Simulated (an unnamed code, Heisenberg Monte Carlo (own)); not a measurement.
**MnO (Manganosite): the spin model worked by hand**

Given the computed couplings of MnO (Manganosite), work out by hand what they imply, and check the program's own numbers.

Method: PBEsol with U = 4 eV on Mn d; plane-wave spin-polarised DFT, collinear, PAW, exchange couplings from one run's states; PAW set soft_1, in the unnamed code.

The experiments to compare with:

“Magnetic structure determination from the magnetic pair distribution function (mPDF): ground state of MnO” (2014, arxiv:1410.6377) quotes from earlier work for MnO, rock salt (powder): ordering temperature (Neel temperature) 118 K [literature value from earlier neutron diffraction studies, not measured on this sample].

In doubt: couplings from runs with rigid moments are approximate, which bears on exchange couplings and what follows from them.

## Step 1: Set-up

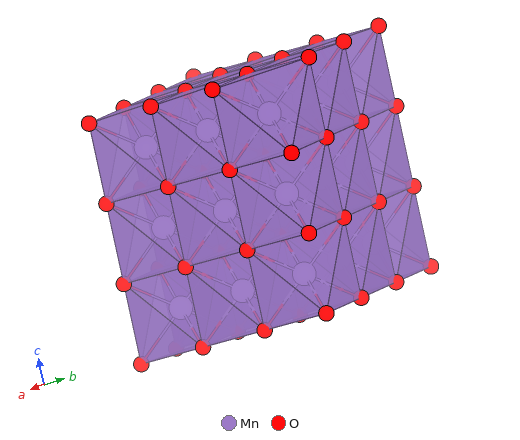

The starting structure, seen slightly off an axis (manganese light purple, oxygen red). 2×2×1 cells are drawn. Some periodic images of atoms are drawn too.

Coordinates:

```cif
data_structure
_symmetry_space_group_name_H-M 'P 1'
_symmetry_Int_Tables_number 1
_cell_length_a 3.1438
_cell_length_b 3.1438
_cell_length_c 6.2876
_cell_angle_alpha 60.000
_cell_angle_beta 60.000
_cell_angle_gamma 60.000
_cell_volume 43.94
loop_
_atom_site_label
_atom_site_type_symbol
_atom_site_fract_x
_atom_site_fract_y
_atom_site_fract_z
_atom_site_occupancy
Mn1 Mn 0.00000 0.00000 0.00000 1
Mn2 Mn 0.00000 0.00000 0.50000 1
O3 O 0.50000 0.50000 0.25000 1
O4 O 0.50000 0.50000 0.75000 1
```

## Step 2: What the run gave

The input, input.yaml:

```yaml
crystal:
  lattice:
    - [0.0, 2.223, 2.223]
    - [2.223, 0.0, 2.223]
    - [4.446, 4.446, 0.0]
  atoms:
    - { symbol: Mn, position: [0.0, 0.0, 0.0], spin: 4.2 }
    - { symbol: Mn, position: [0.0, 0.0, 0.5], spin: -4.2 }
    - { symbol: O, position: [0.5, 0.5, 0.25] }
    - { symbol: O, position: [0.5, 0.5, 0.75] }
magnetization:
  spin_polarized: true
kpoints:
  mp_grid: { grid: [10, 10, 5] }
  band_path:
    path:
      - [0.0, 0.0, 0.0]
      - [0.0, 0.0, -0.5]
      - [0.3125, 0.625, 0.125]
      - [0.3125, 0.6875, 0.5]
      - [0.5, 0.5, 0.5]
      - [0.0, 0.0, 0.0]
      - [0.34375, 0.6875, 0.6875]
    npoints: 11
hamiltonian:
  xc: pbesol
  hubbard:
    sites: [{ species: Mn, l: d, u_eff: 4.0, starting_ns: occupation_matrices }]
    projectors: ortho-atomic
  pseudopotentials: { kind: paw, paw: { folder: soft_1 }, xc_functional: pbe }
scf:
  occupations: { method: fermi_dirac, width: 0.05 }
  lower_state_search: "off"
output:
  write_bands: true
  eigenstates:
    nscf_kmesh: { grid: [10, 10, 5] }
    top_band: c42
    exchange_couplings: { magnetic: [{ species: Mn }] }
checkpoint:
  read: ground.run
```

Command:

```
> dft run input.yaml --threads 4 --pin off --max-ram 8192MiB --backend cpu --events-out ev --progress --plain --runs-dir out
```

Numbers of over 12 decimals in the logs are rounded to 6 here.

Output:

```text
[...]
k-point 1 ↑: bands = [... 17 lower, 9.6300, 9.6300, 11.2434, 11.2434, 13.9347, 16.0613, 16.3416, 16.3416, ... 6 higher]
  k-point 2 ↑: bands = [... 17 lower, 9.2975, 9.2975, 11.5573, 11.5573, 15.1380, 15.7868, 16.3085, 16.3085, ... 6 higher]
  k-point 57 ↓: bands = [... 17 lower, 9.3336, 9.6895, 10.7518, 11.1977, 16.3891, 16.5248, 16.7842, 17.1320, ... 6 higher]
Occupation matrices written to <dir>
[key lines of the parts left out:]
SCF converged after 10 iterations
Magnetization: -0.0000 μB (21.0000 up, 21.0000 down)
Free energy (F): -8857.391265 eV
Fermi energy:    12.463288 eV
```

The job ended after 56 s (4 threads of Intel Xeon 6975P-C (Granite Rapids), shared host; peak memory 1.2 GiB).

This run about the antiferromagnetic state, at constrained moments, gave the couplings below. The convention is E = −Σ J_ij e_i·e_j over ordered pairs of unit vectors, so every pair counts twice and J > 0 favours parallel moments. The Mn atoms that carry the moments see the same couplings, so one of them stands for all; s is +1 for neighbours whose moment is parallel in this state and −1 for opposed ones.

```csv
distance (Å),neighbours z,s,J (meV)
3.14,6,+1,-3
3.14,6,-1,-3.38
4.45,6,-1,-2.32
5.45,6,+1,-0.0069
5.45,6,+1,0.00259
5.45,12,-1,-0.00975
6.29,6,+1,-0.0846
6.29,6,+1,-0.0759
7.03,12,+1,-0.037
7.03,12,-1,-0.0437
```

Shells beyond 7.03 Å are left out: from this cut on the running sum stays, over the next shells, within 2.5 % of the sum out to 9.4 Å, so closeness to the program's value is partly built in; the exercise shows the formula.

## Step 3: Mean-field temperature

Replace the neighbours of one spin by their thermal mean, ⟨e_j⟩ = s_j m ẑ. Since each pair enters the energy twice, the spin feels E = −h e_z with h = 2 J₀ m and J₀ = Σ z s J. A classical unit vector in this field has m = L(h/k_BT), and the Langevin function starts as L(x) ≈ x/3. A solution with m ≠ 0 first appears where 2 J₀/(3 k_BT) = 1.

| distance (Å) | z × s × J | term (meV) | running J₀ (meV) | 2 J₀/3k_B (K) |
| --- | --- | --- | --- | --- |
| 3.14 | 6 × (+1) × (-3) | -18 | -18 | -139 |
| 3.14 | 6 × (-1) × (-3.38) | 20.3 | 2.28 | 17.6 |
| 4.45 | 6 × (-1) × (-2.32) | 13.9 | 16.2 | 125 |
| 5.45 | 6 × (+1) × (-0.0069) | -0.0414 | 16.2 | 125 |
| 5.45 | 6 × (+1) × (0.00259) | 0.0155 | 16.2 | 125 |
| 5.45 | 12 × (-1) × (-0.00975) | 0.117 | 16.3 | 126 |
| 6.29 | 6 × (+1) × (-0.0846) | -0.508 | 15.8 | 122 |
| 6.29 | 6 × (+1) × (-0.0759) | -0.455 | 15.3 | 119 |
| 7.03 | 12 × (+1) × (-0.037) | -0.444 | 14.9 | 115 |
| 7.03 | 12 × (-1) × (-0.0437) | 0.524 | 15.4 | 119 |

With k_B = 0.08617 meV/K: T = 2 × 15.41 / (3 × 0.08617) = 119 K. The program, summing all shells, gives 120 K.

## Step 4: Energies of other orders

The energy of a collinear order is −Σ z s J a spin, with the signs s of that order. Summed by program over every pair out to 9.4 Å, against the free energies of self-consistent runs at a smearing of 0.05 eV (meV a magnetic atom, above «antiferro q=(0,0,1/2) +−»; q in fractions of the reciprocal vectors of the smallest cell):

| typed order | from the couplings | self-consistent | largest moment (μB) |
| --- | --- | --- | --- |
| antiferro q=(0,1/2,1/2) +− | 17.3 | 20.6 | 4.26 |
| ferro + | 69.9 | 69.9 | 4.27 |

## Step 5: Outcome

```yaml
j0_from_the_table: 15.4 meV
mean_field_temperature_by_hand: 119 K
mean_field_temperature_of_the_program: 120 K
```

**Reading.** The table gives J₀ = 15.4 meV and a mean-field temperature of 119 K, 0.85 % from the program's value. Summed by distance, the neighbours at 4.45 Å support the order most, with 13.9 meV. The negative terms, 5 of 10, work against the order and lower J₀ by 19.4 meV together. The couplings miss the energies of the other orders by up to 16 %; leaving out the last 1 Å of pairs moves the sums by up to 0.0854 meV. Fluctuations lower the estimate: 68.9 K by Tyablikov, 68.0 K by Monte Carlo (own code), smoothed heat-capacity peak and 75.1 K by its susceptibility peak, against 120 K in mean field. Possible causes of the miss against experiment: the U used is a customary value (see the range over U); classical spins order lower than quantum ones.

Caveats: The temperatures are classical; the common factor (S+1)/S = 1.4 would raise each of them, so which level comes nearest to experiment can rest on a cancellation. On simple test lattices, Monte Carlo cells of this size put the heat-capacity peak about 5 % under the transition. In sibling runs with other settings (the kind of rotation, the Hubbard U and strain; 1 of 12 at rigid moments) the mean-field temperature, where this order stays the lowest by its couplings, runs from 86.2 to 230 K; it is not, or not firmly, in 3 (U = 6 eV on Mn d, isotropic strain +4 % and U = 0). This exercise is set only for crystals whose listed pairs give the program's mean-field value within 4 %, so that agreement is no test of the method. Temperatures are for classical spins of fixed length. The cell is a database entry; whether it is the phase that this substance takes at low temperature was not checked, so the results belong to this structure alone. The program's own search for lower states was off in the run that this rests on.

Comparison with the measured values:

| quantity | measured | mean field, by hand | Tyablikov | Monte Carlo (own code), smoothed heat-capacity peak | its susceptibility peak |
| --- | --- | --- | --- | --- | --- |
| ordering temperature (K) | 118 | 119 (+1.0 %) | 69 (-41.6 %) | 68 (-42.4 %) | 75 (-36.4 %) |

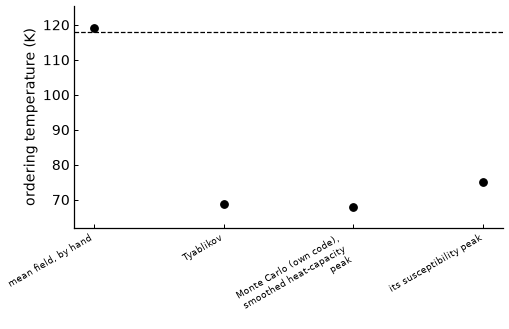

The ordering temperature by level; the dashed line is the measured value.

Measured values from arxiv:1410.6377 (2014).

**Verdict.** For the ordering temperature, of the levels listed nearest comes mean field, by hand (+1.0 %) and farthest Monte Carlo (own code), smoothed heat-capacity peak (-42.4 %). No cell relaxation is part of this session.

[Logs and program files are shortened in this print: banners, set-up blocks, solver, clock and traceback lines can be left out without a mark of their own.]

[Logs are printed without paths, hosts, clocks, repeated set-up lines and the standing remarks that a program may print on its own settings, such as how far it seeks lower states.]

[Hosts, paths, dates, database ids (printed as entryN), source tags and the programs' standing remarks are cut or masked in the printed files.]

[Where a cell is said to come from a database of computed structures, the database is the Materials Project.]
